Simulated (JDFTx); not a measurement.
Run report: HfO₂, band-structure run

The run: band-structure run of HfO₂ (P4₂/nmc, 6 atoms in the cell). Method and program: Kohn-Sham DFT of a periodic cell, PBEsol, PseudoDojo-SR-PBEsol-0.4.1-standard, no spin polarisation (JDFTx 1.7.0 (patched build)).

The structure derives from a Materials Project entry.

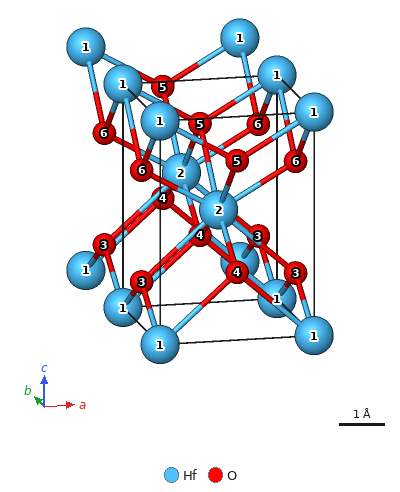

Fig. 1: The input geometry (ball-and-stick view of the cell of the calculation, repeated 1 × 2 × 1, seen slightly off an axis; atoms are numbered from 1 in the order of the input). An atom can appear more than once, as a periodic image.

### Input file
```
lattice \
    3.5580193300     0.0000000000     0.0000000000 \
    0.0000000000     3.5580193300     0.0000000000 \
    0.0000000000     0.0000000000     5.1718612100
latt-scale 1.889726124626 1.889726124626 1.889726124626
coords-type Lattice
ion Hf     0.0000000000     0.0000000000     0.0000000000 1
ion Hf     0.5000000000     0.5000000000     0.5000000000 1
ion O      0.0000000000     0.5000000000     0.1972078800 1
ion O      0.5000000000     0.0000000000     0.3027921200 1
ion O      0.5000000000     0.0000000000     0.8027921200 1
ion O      0.0000000000     0.5000000000     0.6972078800 1

ion-species pseudo/Hf.upf
ion-species pseudo/O.upf
elec-cutoff 42 336
elec-ex-corr gga-PBEsol
elec-smearing Fermi 0.0018374661
elec-n-bands 32
electronic-minimize nIterations 30 energyDiffThreshold 1e-06
davidson-band-ratio 1.3
forces-output-coords Cartesian
include path.kpoints
symmetries none
fix-electron-density run.$VAR

dump-name bands.$VAR
dump End Ecomponents EigStats BandEigs Kpoints Forces
```

### File path.kpoints
```
kpoint +0.0000000000 +0.0000000000 +0.0000000000 0.020000000000
kpoint +0.0000000000 +0.1000000000 +0.0000000000 0.020000000000
kpoint +0.0000000000 +0.2000000000 +0.0000000000 0.020000000000
kpoint +0.0000000000 +0.3000000000 +0.0000000000 0.020000000000
kpoint +0.0000000000 +0.4000000000 +0.0000000000 0.020000000000
kpoint +0.0000000000 +0.5000000000 +0.0000000000 0.020000000000
kpoint +0.1000000000 +0.5000000000 +0.0000000000 0.020000000000
kpoint +0.2000000000 +0.5000000000 +0.0000000000 0.020000000000
kpoint +0.3000000000 +0.5000000000 +0.0000000000 0.020000000000
kpoint +0.4000000000 +0.5000000000 +0.0000000000 0.020000000000
kpoint +0.5000000000 +0.5000000000 +0.0000000000 0.020000000000
kpoint +0.4285714286 +0.4285714286 +0.0000000000 0.020000000000
kpoint +0.3571428571 +0.3571428571 +0.0000000000 0.020000000000
kpoint +0.2857142857 +0.2857142857 +0.0000000000 0.020000000000
kpoint +0.2142857143 +0.2142857143 +0.0000000000 0.020000000000
kpoint +0.1428571429 +0.1428571429 +0.0000000000 0.020000000000
kpoint +0.0714285714 +0.0714285714 +0.0000000000 0.020000000000
kpoint +0.0000000000 +0.0000000000 +0.0000000000 0.020000000000
kpoint +0.0000000000 +0.0000000000 +0.1666666667 0.020000000000
kpoint +0.0000000000 +0.0000000000 +0.3333333333 0.020000000000
kpoint +0.0000000000 +0.0000000000 +0.5000000000 0.020000000000
kpoint +0.0000000000 +0.1000000000 +0.5000000000 0.020000000000
kpoint +0.0000000000 +0.2000000000 +0.5000000000 0.020000000000
kpoint +0.0000000000 +0.3000000000 +0.5000000000 0.020000000000
kpoint +0.0000000000 +0.4000000000 +0.5000000000 0.020000000000
kpoint +0.0000000000 +0.5000000000 +0.5000000000 0.020000000000
kpoint +0.0833333333 +0.5000000000 +0.5000000000 0.020000000000
kpoint +0.1666666667 +0.5000000000 +0.5000000000 0.020000000000
kpoint +0.2500000000 +0.5000000000 +0.5000000000 0.020000000000
kpoint +0.3333333333 +0.5000000000 +0.5000000000 0.020000000000
kpoint +0.4166666667 +0.5000000000 +0.5000000000 0.020000000000
kpoint +0.5000000000 +0.5000000000 +0.5000000000 0.020000000000
kpoint +0.4444444444 +0.4444444444 +0.5000000000 0.020000000000
kpoint +0.3888888889 +0.3888888889 +0.5000000000 0.020000000000
kpoint +0.3333333333 +0.3333333333 +0.5000000000 0.020000000000
kpoint +0.2777777778 +0.2777777778 +0.5000000000 0.020000000000
kpoint +0.2222222222 +0.2222222222 +0.5000000000 0.020000000000
kpoint +0.1666666667 +0.1666666667 +0.5000000000 0.020000000000
kpoint +0.1111111111 +0.1111111111 +0.5000000000 0.020000000000
kpoint +0.0555555556 +0.0555555556 +0.5000000000 0.020000000000
kpoint +0.0000000000 +0.0000000000 +0.5000000000 0.020000000000
kpoint +0.0000000000 +0.5000000000 +0.0000000000 0.020000000000
kpoint +0.0000000000 +0.5000000000 +0.1666666667 0.020000000000
kpoint +0.0000000000 +0.5000000000 +0.3333333333 0.020000000000
kpoint +0.0000000000 +0.5000000000 +0.5000000000 0.020000000000
kpoint +0.5000000000 +0.5000000000 +0.0000000000 0.020000000000
kpoint +0.5000000000 +0.5000000000 +0.1250000000 0.020000000000
kpoint +0.5000000000 +0.5000000000 +0.2500000000 0.020000000000
kpoint +0.5000000000 +0.5000000000 +0.3750000000 0.020000000000
kpoint +0.5000000000 +0.5000000000 +0.5000000000 0.020000000000
```

Machine: 1 thread of Intel Xeon @ 2.50GHz (Skylake/Cascade Lake), 32 GiB of memory available, shared host.

Command:
```bash
jdftx -c 1 -i bands.in -o bands.out
```

### What the program printed
```
*************** JDFTx 1.7.0 (patched build) ***************

Input parsed successfully to the following command list (including defaults):
[... the input with its defaults ...]

---------- Initializing the Grid ----------
R =
[      6.72368            0            0  ]
[            0      6.72368            0  ]
[            0            0       9.7734  ]
unit cell volume = 441.835
G =
[   0.934486          0          0  ]
[          0   0.934486          0  ]
[          0          0   0.642886  ]
Minimum fftbox size, Smin = [  56  56  84  ]
Chosen fftbox size, S = [  56  56  84  ]

---------- Initializing tighter grid for wavefunction operations ----------
R =
[      6.72368            0            0  ]
[            0      6.72368            0  ]
[            0            0       9.7734  ]
unit cell volume = 441.835
G =
[   0.934486          0          0  ]
[          0   0.934486          0  ]
[          0          0   0.642886  ]
Minimum fftbox size, Smin = [  40  40  60  ]
Chosen fftbox size, S = [  40  40  60  ]

---------- Exchange Correlation functional ----------
Initalized PBEsol GGA exchange.
Initalized PBEsol GGA correlation.

---------- Setting up pseudopotentials ----------
Width of ionic core gaussian charges (only for fluid interactions / plotting) set to 0

Reading pseudopotential file 'pseudo/Hf.upf':
  'Hf' pseudopotential, 'PBESOL' functional
  Generated using ONCVPSP code by D. R. Hamann
  12 valence electrons, 4 orbitals, 8 projectors, 1001 radial grid points, with lMax = 3
    5S    l: 0   occupation:  2.0   eigenvalue: -2.463722
    5P    l: 1   occupation:  6.0   eigenvalue: -1.307898
    5D    l: 2   occupation:  2.0   eigenvalue: -0.099752
    6S    l: 0   occupation:  2.0   eigenvalue: -0.188562
  Core radius for overlap checks: 2.38 bohrs.

Reading pseudopotential file 'pseudo/O.upf':
  'O' pseudopotential, 'PBESOL' functional
  Generated using ONCVPSP code by D. R. Hamann
  6 valence electrons, 2 orbitals, 5 projectors, 936 radial grid points, with lMax = 2
    2S    l: 0   occupation:  2.0   eigenvalue: -0.874950
    2P    l: 1   occupation:  4.0   eigenvalue: -0.329796
  Core radius for overlap checks: 1.39 bohrs.

Initialized 2 species with 6 total atoms.

Folded 50 k-points by 1x1x1 to 50 k-points.

---------- Setting up k-points, bands, fillings ----------
No reducable k-points.
Computing the number of bands and number of electrons
Calculating initial fillings.
nElectrons:  48.000000   nBands: 32   nStates: 50

----- Setting up reduced wavefunction bases (one per k-point) -----
average nbasis = 5742.800 , ideal nbasis = 5744.179

---------- Setting up ewald sum ----------
Optimum gaussian width for ewald sums = 2.254092 bohr.
Real space sum over 1089 unit cells with max indices [  5  5  4  ]
Reciprocal space sum over 2873 terms with max indices [  6  6  8  ]

---------- Allocating electronic variables ----------
Reading n from file 'run.n' ... done
Initializing wave functions:  linear combination of atomic orbitals

----------- Band structure minimization -------------
Minimization will be done independently for each quantum number.

---- Minimization of quantum number:     0  [ +0.0000000 +0.0000000 +0.0000000 ]  0.040000000 ----
BandDavidson: Iter:   0  Eband: +0.055201944082056
BandDavidson: Iter:   1  Eband: +0.047597253358964  dEband: -7.604691e-03
BandDavidson: Iter:   2  Eband: +0.046733274666394  dEband: -8.639787e-04
BandDavidson: Iter:   3  Eband: +0.046597812425483  dEband: -1.354622e-04
[... 823 lines of inner loops ...]
BandDavidson: Iter:   9  Eband: +0.047873123981239  dEband: -2.227809e-06
BandDavidson: Iter:  10  Eband: +0.047872333620237  dEband: -7.903610e-07
BandDavidson: Converged (dEband<1.000000e-06)
	FillingsUpdate:  mu: +0.543854982  nElectrons: 48.000000

Dumping 'bands.eigStats' ...
	eMin: -1.791627 at state 0 ( [ +0.000000 +0.000000 +0.000000 ] spin 0 )
	HOMO: +0.419046 at state 40 ( [ +0.000000 +0.000000 +0.500000 ] spin 0 )
	mu  : +0.543855
	LUMO: +0.591088 at state 17 ( [ +0.000000 +0.000000 +0.000000 ] spin 0 )
	eMax: +0.783072 at state 44 ( [ +0.000000 +0.500000 +0.500000 ] spin 0 )
	HOMO-LUMO gap: +0.172043
	Optical gap  : +0.174868 at state 17 ( [ +0.000000 +0.000000 +0.000000 ] spin 0 )
Done!
```

### Summary

| quantity | value |
| --- | --- |
| outcome | converged |
| space group (tolerance 0.01 Å) | P4₂/nmc (137) |
| electrons treated | 48 |
| gap on the band path | 4.68 eV |
| wall time | 1.9 min |
| peak memory | 0.26 GiB |

### Notes

Points of doubt noted for this run: coarse mesh. Spin–orbit coupling is left out, which matters for Hf.
